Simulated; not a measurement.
# Optical absorption of BeS by r²SCAN and PBE

BeS, cubic, space group F4̄3m (No. 216); a = 4.850 Å. The same cell was run with r²SCAN and PBE on 11 × 11 × 11 k-points, for independent particles. The plot shows ε₂.

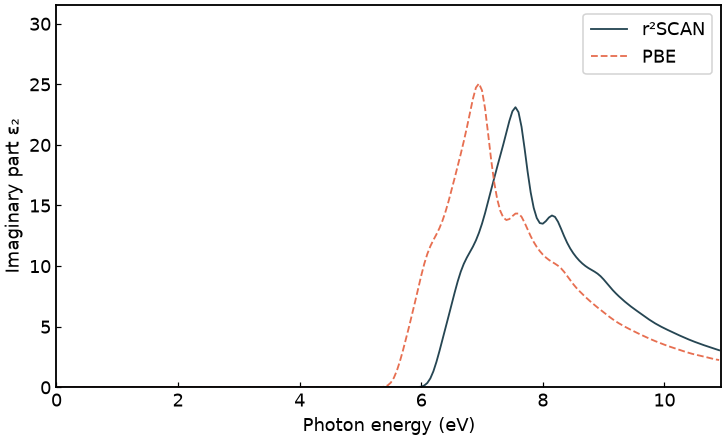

| functional | smallest vertical gap (eV) | ε∞ |
| --- | --- | --- |
| r²SCAN | 6.23 | 5.22 |
| PBE | 5.65 | 5.72 |

r²SCAN opens the widest vertical gap, 6.23 eV, 0.58 eV more than PBE, and has the lowest ε∞. Moved up by 0.60 eV, the curve of PBE stays within 8 % of the tallest peak from that of r²SCAN. Small bumps can be left over from the k-mesh. Excitons are missing, so measured absorption is stronger near its onset. Local fields are left out. With r²SCAN the smallest gap of all, 3.56 eV on the mesh, is indirect; the weak absorption that sets in there needs phonons and is missing here. All of these functionals as a rule give too small a gap.

Values given without a source come from calculations.

What the underlying runs cost (SCF and optical response, BeS, 2 atoms, k-mesh 8×8×8, dense mesh 11×11×11), all on 2 threads of Arm Neoverse V1, shared host:

| level | cutoff | wall time |
| --- | --- | --- |
| PBE | 420 eV | 9.3 s |
| r2SCAN | 500 eV | 16 s |
